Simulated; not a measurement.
# K$_{2}$SnBr$_{6}$: what the electrons do

Space group Fm-3m. The cell comes from a database of computed structures, not from a measurement.

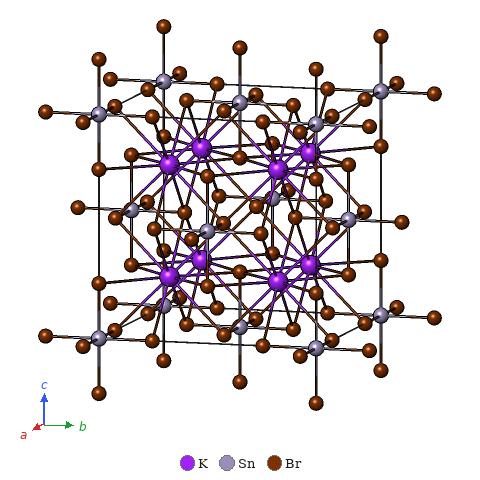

The conventional cell.

Input file:

```
crystal:
  lattice:
    - [0.0, 5.32374317, 5.32374317]
    - [5.32374317, 0.0, 5.32374317]
    - [5.32374317, 5.32374317, 0.0]
  atoms:
    - { symbol: K, position: [0.75, 0.75, 0.75] }
    - { symbol: K, position: [0.25, 0.25, 0.25] }
    - { symbol: Sn, position: [0.0, 0.0, 0.0] }
    - { symbol: Br, position: [0.24549887, 0.24549887, 0.75450113] }
    - { symbol: Br, position: [0.75450113, 0.75450113, 0.24549887] }
    - { symbol: Br, position: [0.75450113, 0.24549887, 0.24549887] }
    - { symbol: Br, position: [0.24549887, 0.75450113, 0.24549887] }
    - { symbol: Br, position: [0.24549887, 0.75450113, 0.75450113] }
    - { symbol: Br, position: [0.75450113, 0.24549887, 0.75450113] }
basis:
  ecutwfc: 420
  fft_grid_basis: typed
kpoints:
  mp_grid: { grid: [4, 4, 4] }
hamiltonian:
  xc: pbesol
  pseudopotentials: { kind: paw }
scf:
  occupations: { method: gaussian, width: 0.05 }
output:
  forces: true
  stress: true
  eigenvalues: true
  bader: true
  write_density: true
  volumetric_format: npy
  elf: true
```

Command:

```sh
dft run input.yaml --threads 2 --pin off --max-ram 4096MiB --backend cpu --events-out ev --progress --plain --runs-dir out
```

The picture shows the conventional cell (a = 10.65 Å, b = 10.65 Å, c = 10.65 Å, α = 90.00°, β = 90.00°, γ = 90.00°).

Theory: DFT PBEsol, scalar-relativistic, plane waves, PAW.

Core electrons are frozen (PAW), so the maps are meaningful between the atoms, not at the nuclei.

### 1. Bonding charge

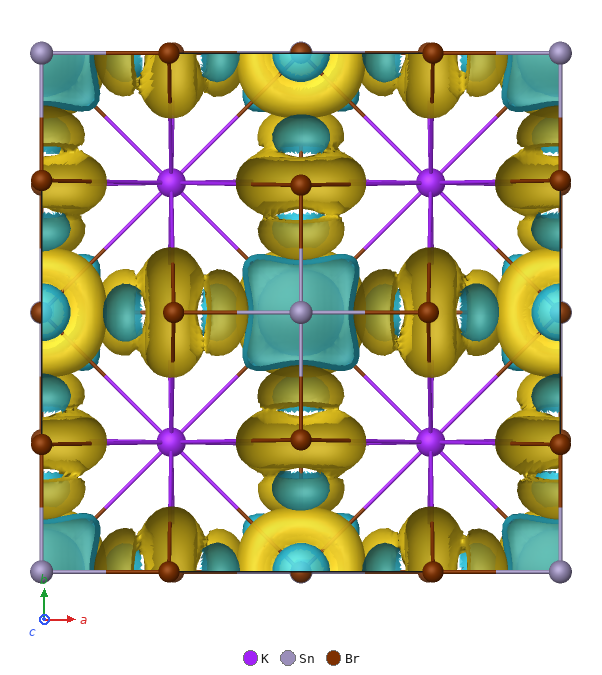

Density of the crystal less the sum of free-atom densities: yellow surfaces at +0.015 and cyan ones at −0.015 e/Å³, in the conventional cell seen along the c axis (the regions close to the nuclei are left out). Cores are masked to 1.0 Å (K), 0.9 Å (Sn) and 0.8 Å (Br).

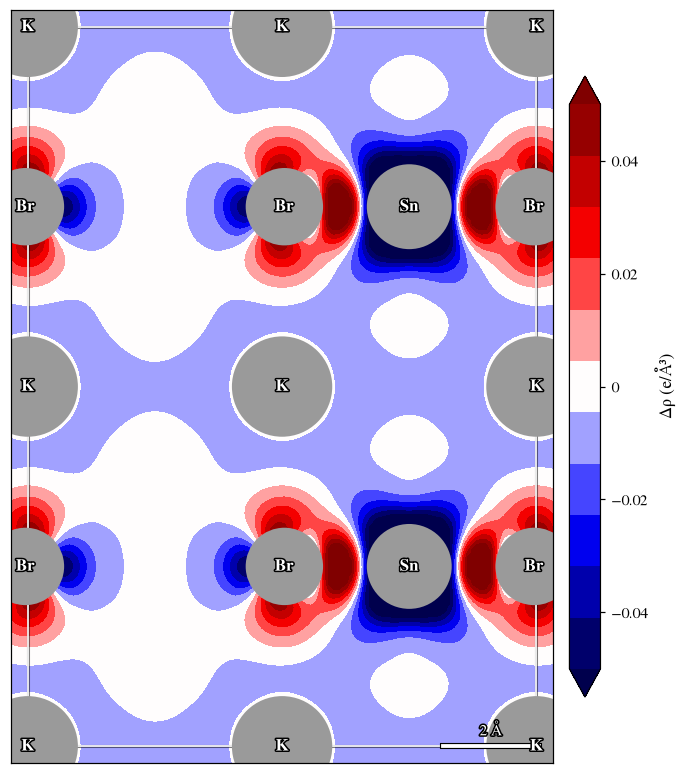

Also shown: a map on the (101) plane of the conventional cell, with grey discs over the atomic cores.

**Where does charge go when the atoms form this crystal?**

Br–Sn (2.61 Å): Δρ is +0.07 e/Å³ at the midpoint, with a peak of 0.09 e/Å³ 1.1 Å from Br: bond charge of a polar bond.
- Over the whole cell, outside the masked cores, the largest gain, 0.09 e/Å³, lies 1.2 Å from a bromine nucleus and 1.5 Å from a tin one, and the largest loss lies at the edge of the masked core of Sn.
- In all about 0.17 e an atom is rearranged against the free atoms.
- Bader charges: K +0.88, Sn +1.62 and Br −0.56 e.

### 2. One group of states

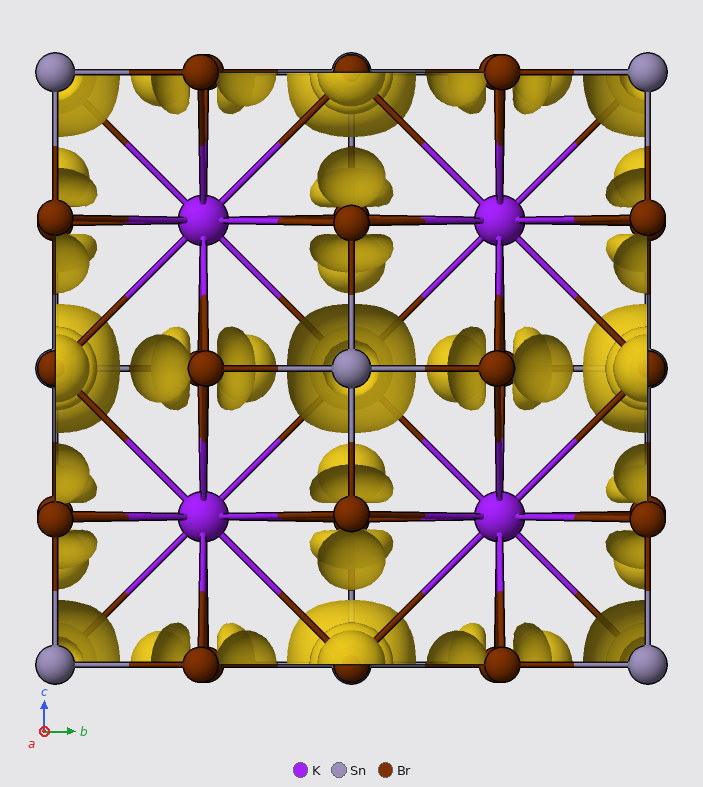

Density of the Kohn–Sham states from +1.1 to +1.8 eV about the valence-band maximum (the bottom of the conduction band), scaled to one electron a cell: yellow surface at 0.015 1/Å³, in the conventional cell seen along the a axis.

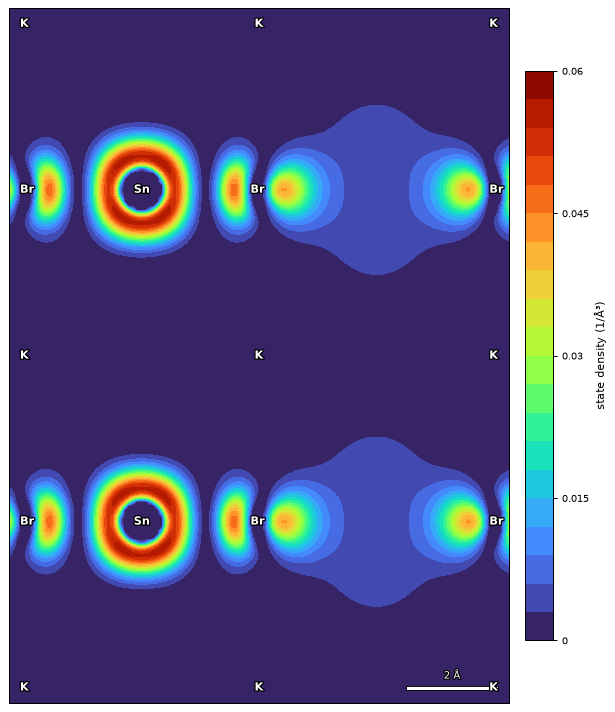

Also shown: a map on the (110) plane of the conventional cell.

**Describe these states.**

Projected on a minimal set of atomic orbitals (Löwdin), they are Br 4p (60 %) and Sn 5s (35 %). In space (atomic cells sized by Bader volumes) the density divides as Br about 80 %, Sn about 20 % and K little.

### 3. Taking out a sublattice

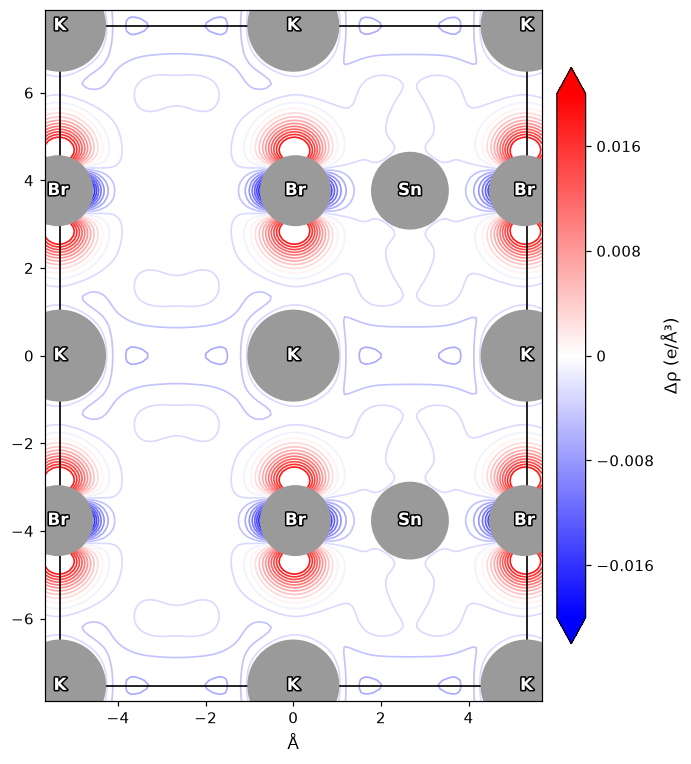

*Density of the crystal less the densities of its K sublattice and of the rest (Sn and Br), each computed alone with the atoms in place (the rest with spin, the K sublattice without): a map on the (011) plane of the conventional cell, with grey discs over the atomic cores. Cores are masked to 1.0 Å (K), 0.9 Å (Sn) and 0.8 Å (Br).*

**Which way does charge flow, and where does it go?**

Over the whole cell, outside the masked cores, the largest gain, 0.02 e/Å³, lies 0.9 Å from a bromine nucleus, and the largest loss lies at the edge of the masked core of Br.
About 0.3 e is rearranged for each K atom.
By Bader's partition K carries +0.88 e, so it gives electrons to the rest.

**What is E(crystal) − E(K sublattice) − E(rest) for each K atom?**

E(crystal) − E(K sublattice) − E(rest) is −4.9 eV for each K atom (negative: bound). The references are the frozen sublattices, not the elements, so this isn't a formation energy. A moment in a sublattice run without spin would make it less negative.

Run times: 46 s (base cell), 9.2 s (state densities), 55 s (the rest) and 5.7 s (sublattice K), on 2 threads of Arm Neoverse N1, with other jobs on the host.
